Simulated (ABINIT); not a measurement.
# AgBr (Fm-3m): G0W0 in ABINIT against the wavefunction cutoff in GW, part 2 of 2

Wanted: the cheapest wavefunction cutoff in GW that holds the gap of AgBr (Fm-3m).

ABINIT 10.8.3; PBE and many-body steps on it, plane waves. Known limits of the many-body steps: not at the basis limit; d shell near the gap, gap tends to lie low; no spin-orbit coupling; coarse k mesh.

So far. Step 2 (Screening, 4×4×4 mesh, 89 bands, screening to 163.3 eV): Local fields lower ε∞ by 7 %. On a Γ-centred mesh this coarse the value itself is usually too large, while a short band sum pulls it down. Step 5 (18.5 Ha): The gap on the mesh goes from 0.67 eV to 1.44 eV, a correction of +0.76 eV.

The database entry behind the starting cell differs from later determinations by our own check (about 0.6 % short of the room-temperature cell), so it need not match the best structure at ambient conditions.

### Step 6. Screening, 4×4×4 mesh, 89 bands, screening to 163.3 eV

This step: RPA screening on PBE, plane waves, norm-conserving pseudopotentials.

File run.abi:

```
acell 3*1.0 Angstrom
rprim 
  -0.000000000000 2.870150000000 2.870150000000
  2.870150000000 0.000000000000 2.870150000000
  2.870150000000 2.870150000000 0.000000000000
ntypat 2
znucl 47 35
natom 2
typat 1 2
xred 
  0.000000000000 0.000000000000 0.000000000000
  0.500000000000 0.500000000000 0.500000000000
pp_dirpath "pseudos"
pseudos "Ag.upf, Br.upf"
ecut 37
ngkpt 4 4 4
nshiftk 1
shiftk 0 0 0
kptopt 1
chksymbreak 0
istwfk *1
occopt 1
irdwfk 1
optdriver 3
nband 89
ecuteps 6
inclvkb 2
awtr 1
symchi 1
ecutwfn 27.8
indata_prefix "in"
outdata_prefix "out"
tmpdata_prefix "tmp"
```

The run is started by

```bash
$ OMP_NUM_THREADS=1 mpirun -n 8 abinit run.abi > log
```

Log:

```text
.Version 10.8.3 of ABINIT. v10.8.2 released Aug 2026.

 Symmetries : space group Fm -3 m (#225); Bravais cF (face-center cubic)
[... echo of the input left out ...]
== DATASET  1 ==================================================================
-   mpi_nproc: 8, omp_nthreads: 1 (-1 if OMP is not activated)

--- !DatasetInfo
iteration_state: {dtset: 1, }
dimensions: {natom: 2, nkpt: 8, mband: 89, nsppol: 1, nspinor: 1, nspden: 1, mpw: 2252, }
cutoff_energies: {ecut:  27.8, pawecutdg:  -1.0, }
[...]
--------------------------------------------------------------------------------
[... chi0 elements left out ...]
 For q-point:  0.000010 0.000020 0.000030
  dielectric constant =   6.8210
  dielectric constant without local fields =   7.3662

  Average fulfillment of the sum rule on Im[epsilon] for q-point    1 :     61.85  [%]
[... wings left out ...]
  q-point number  2        q = ( 0.250000, 0.000000, 0.000000) [r.l.u.]
--------------------------------------------------------------------------------
[... chi0 elements left out ...]
  Average fulfillment of the sum rule on Im[epsilon] for q-point    2 :     76.42  [%]

 [... 6 further q-points ...]
```

Wall time 16 s (8 MPI ranks of AMD EPYC 7R43, shared host); peak memory 1.2 GiB; 2.1 min of CPU time.

Numbers from this step:

| Quantity | Value |
| --- | --- |
| ε∞ with local fields, on this mesh, along the program's q direction | 6.821 |
| the same without local fields | 7.366 |
| plasma frequency | 27.53 eV |
| plane waves in the screening matrix | 229 |

### Step 7. 27.8 Ha

This step: G0W0 on PBE, plane waves, norm-conserving pseudopotentials.

run.abi: that of step 6 with these lines changed.

```diff
@@ -23,8 +23,17 @@
 irdwfk 1
-optdriver 3
+optdriver 4
 nband 89
+gwcalctyp 0
+ecutsigx 27.8
+symsigma 1
+nkptgw 2
+kptgw 
+  0.5000000000 0.0000000000 0.0000000000
+  0.0000000000 0.0000000000 0.0000000000
+bdgw 
+  12 15
+  11 17
 ecuteps 6
-inclvkb 2
-awtr 1
-symchi 1
+irdscr 1
+ppmodel 1
 ecutwfn 27.8
```

Log:

```text
.Version 10.8.3 of ABINIT. v10.8.2 released Aug 2026.

 Symmetries : space group Fm -3 m (#225); Bravais cF (face-center cubic)
[... echo of the input left out ...]
== DATASET  1 ==================================================================
-   mpi_nproc: 8, omp_nthreads: 1 (-1 if OMP is not activated)

--- !DatasetInfo
iteration_state: {dtset: 1, }
dimensions: {natom: 2, nkpt: 8, mband: 89, nsppol: 1, nspinor: 1, nspden: 1, mpw: 2252, }
cutoff_energies: {ecut:  27.8, pawecutdg:  -1.0, }
[...]
Band     E0 <VxcDFT>   SigX SigC(E0)      Z dSigC/dE  Sig(E)    E-E0       E
[...]
16  14.829 -11.432  -6.543  -4.234   0.817  -0.224 -10.897   0.535  15.363
       17  14.829 -11.432  -6.543  -4.234   0.817  -0.224 -10.897   0.535  15.363

== END DATASET(S) ==============================================================
================================================================================

 -outvars: echo values of variables after computation  --------
           etotal      0.0000000000E+00
            nband          89
             nkpt           8
          spgroup         225
 [... the other variables as echoed above ...]

 Calculation completed.
```

Wall time 8 s (8 MPI ranks); peak memory 1.2 GiB.

This step gave:

| Quantity | Value |
| --- | --- |
| G0W0 gap on the points computed | 1.559 eV |
| starting gap on the mesh | 0.6721 eV |
| k of the valence top | 0.5, 0, 0 |
| k of the conduction bottom | 0, 0, 0 |
| least direct G0W0 gap on the computed points | 3.716 eV |

Against the run before, the gap moves by +0.123 eV.

### Step 8. Screening, 4×4×4 mesh, 89 bands, screening to 163.3 eV

This step: RPA screening on PBE, plane waves, norm-conserving pseudopotentials.

run.abi: that of step 7 with these lines changed.

```diff
@@ -23,18 +23,8 @@
 irdwfk 1
-optdriver 4
+optdriver 3
 nband 89
-gwcalctyp 0
-ecutsigx 27.8
-symsigma 1
-nkptgw 2
-kptgw 
-  0.5000000000 0.0000000000 0.0000000000
-  0.0000000000 0.0000000000 0.0000000000
-bdgw 
-  12 15
-  11 17
 ecuteps 6
-irdscr 1
-ppmodel 1
-ecutwfn 27.8
+inclvkb 2
+awtr 1
+symchi 1
 indata_prefix "in"
```

Log:

```text
.Version 10.8.3 of ABINIT. v10.8.2 released Aug 2026.

 Symmetries : space group Fm -3 m (#225); Bravais cF (face-center cubic)
[... echo of the input left out ...]
== DATASET  1 ==================================================================
-   mpi_nproc: 8, omp_nthreads: 1 (-1 if OMP is not activated)

--- !DatasetInfo
iteration_state: {dtset: 1, }
dimensions: {natom: 2, nkpt: 8, mband: 89, nsppol: 1, nspinor: 1, nspden: 1, mpw: 3479, }
cutoff_energies: {ecut:  37.0, pawecutdg:  -1.0, }
[...]
--------------------------------------------------------------------------------
[... chi0 elements left out ...]
 For q-point:  0.000010 0.000020 0.000030
  dielectric constant =   6.8178
  dielectric constant without local fields =   7.3628

  Average fulfillment of the sum rule on Im[epsilon] for q-point    1 :     61.86  [%]
[... wings left out ...]
  q-point number  2        q = ( 0.250000, 0.000000, 0.000000) [r.l.u.]
--------------------------------------------------------------------------------
[... chi0 elements left out ...]
  Average fulfillment of the sum rule on Im[epsilon] for q-point    2 :     76.42  [%]

 [... 6 further q-points ...]
```

Elapsed: 18 s, on 8 MPI ranks; peak memory 1.4 GiB.

This step gave:

```yaml
eps_infinity_with_local_fields_on_this_mesh_along_the_program_s_q_direction: 6.818
the_same_without_local_fields: 7.363
plasma_frequency: 27.53 eV
plane_waves_in_the_screening_matrix: 229
```

### Step 9. 37 Ha

This step: G0W0 on PBE, plane waves, norm-conserving pseudopotentials.

run.abi: that of step 8 with these lines changed.

```diff
@@ -23,8 +23,17 @@
 irdwfk 1
-optdriver 3
+optdriver 4
 nband 89
+gwcalctyp 0
+ecutsigx 37
+symsigma 1
+nkptgw 2
+kptgw 
+  0.5000000000 0.0000000000 0.0000000000
+  0.0000000000 0.0000000000 0.0000000000
+bdgw 
+  12 15
+  11 17
 ecuteps 6
-inclvkb 2
-awtr 1
-symchi 1
+irdscr 1
+ppmodel 1
 indata_prefix "in"
```

Log:

```text
.Version 10.8.3 of ABINIT. v10.8.2 released Aug 2026.

 Symmetries : space group Fm -3 m (#225); Bravais cF (face-center cubic)
[... echo of the input left out ...]
== DATASET  1 ==================================================================
-   mpi_nproc: 8, omp_nthreads: 1 (-1 if OMP is not activated)

--- !DatasetInfo
iteration_state: {dtset: 1, }
dimensions: {natom: 2, nkpt: 8, mband: 89, nsppol: 1, nspinor: 1, nspden: 1, mpw: 3479, }
cutoff_energies: {ecut:  37.0, pawecutdg:  -1.0, }
[...]
Band     E0 <VxcDFT>   SigX SigC(E0)      Z dSigC/dE  Sig(E)    E-E0       E
[...]
16  14.829 -11.431  -6.553  -4.234   0.817  -0.224 -10.905   0.525  15.354
       17  14.829 -11.431  -6.553  -4.234   0.817  -0.224 -10.905   0.525  15.354

== END DATASET(S) ==============================================================
================================================================================

 -outvars: echo values of variables after computation  --------
           etotal      0.0000000000E+00
            nband          89
             nkpt           8
          spgroup         225
 [... the other variables as echoed above ...]

 Calculation completed.
```

The job ended after 6.8 s (8 MPI ranks; peak memory 1.5 GiB).

Numbers from this step:

- G0W0 gap on the points computed: 1.581 eV
- starting gap on the mesh: 0.6721 eV
- k of the valence top: 0.5, 0, 0
- k of the conduction bottom: 0, 0, 0
- least direct G0W0 gap on the computed points: 3.717 eV

Against the run before, the gap moves by +0.022 eV.

### Step 10. The runs together

Times are wall times on 8 MPI ranks of AMD EPYC 7R43, shared host, good to a factor of about two. A run's time includes the screening step that it read.

```csv
run,mesh,bands,screening cutoff (eV),DFT gap (eV),gap on the mesh (eV),direct (eV),ε∞ used,time
11.1 Ha,4×4×4,89,163.3,0.672,0.924,3.715,6.87,15 s
18.5 Ha,4×4×4,89,163.3,0.672,1.436,3.716,6.85,20 s
27.8 Ha,4×4×4,89,163.3,0.672,1.559,3.716,6.82,24 s
37 Ha,4×4×4,89,163.3,0.672,1.581,3.717,6.82,25 s
```

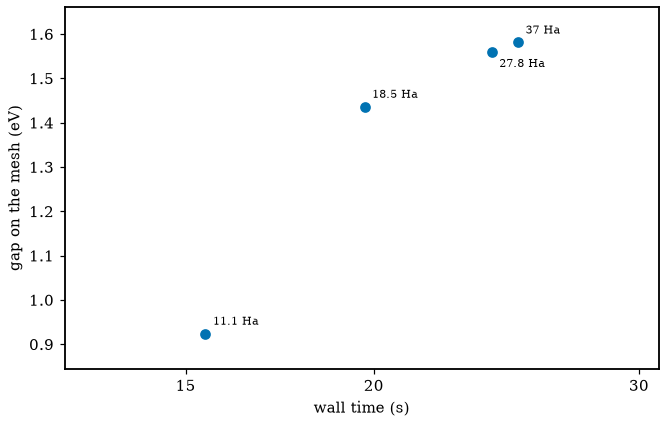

Result against wall time.

### Step 11. Outcome

```json
{"11.1 Ha": "0.924 eV", "18.5 Ha": "1.436 eV", "27.8 Ha": "1.559 eV", "37 Ha": "1.581 eV", "known limits": "not at the basis limit; d shell near the gap, gap tends to lie low; no spin-orbit coupling; coarse k mesh"}
```

What this shows: The setting moved: wavefunction cutoff in GW. From 11.1 Ha to 37 Ha the gap moves by +0.66 eV. The last step still moves it by +0.022 eV. Bands and screening cutoff are coupled, so a series along one setting does not show full convergence. The exchange cutoff follows the wavefunction cutoff here. Bands and cutoff are finite, so the gap is not at the basis limit. The miss can reach some tenths of an eV and take either sign; the mesh is an error of its own. In the G0W0 runs levels were corrected at 2 k points alone, so a gap called «on the mesh» is the least over those, and an edge elsewhere would be missed. The 4×4×4 mesh is coarse for this cell, which bears on the long-range parts of exchange and screening. A d shell, filled or nearly so, lies near the gap. One-shot GW converges very slowly in bands there, not always from below, and on a semilocal start the gap tends to come out low; starts rich in exact exchange can overshoot instead. The many-body steps are scalar-relativistic: spin-orbit coupling is not in them.

[Paths, hosts, dates, memory and timing lines, banners, echoed tables and standing remarks are left out of the program output.]

[Logs are printed without paths, hosts, clocks, repeated set-up lines and the standing remarks that a program may print on its own settings, such as how far it seeks lower states.]

[Runs of the session that timed out or met a known fault of the program may be left out.]

[Hosts, paths, dates, database ids (printed as entryN), source tags and the programs' standing remarks are cut or masked in the printed files.]

[G0W0 gaps are taken among the corrected bands and points alone; a level outside them can change the order at an edge.]

[Where the unnamed code stands beside ABINIT at settings called matched, ABINIT's density can come from a denser mesh and the files from another edition; pairs whose starting gaps differed by over 0.03 eV were left out, so agreement reads better than it is.]
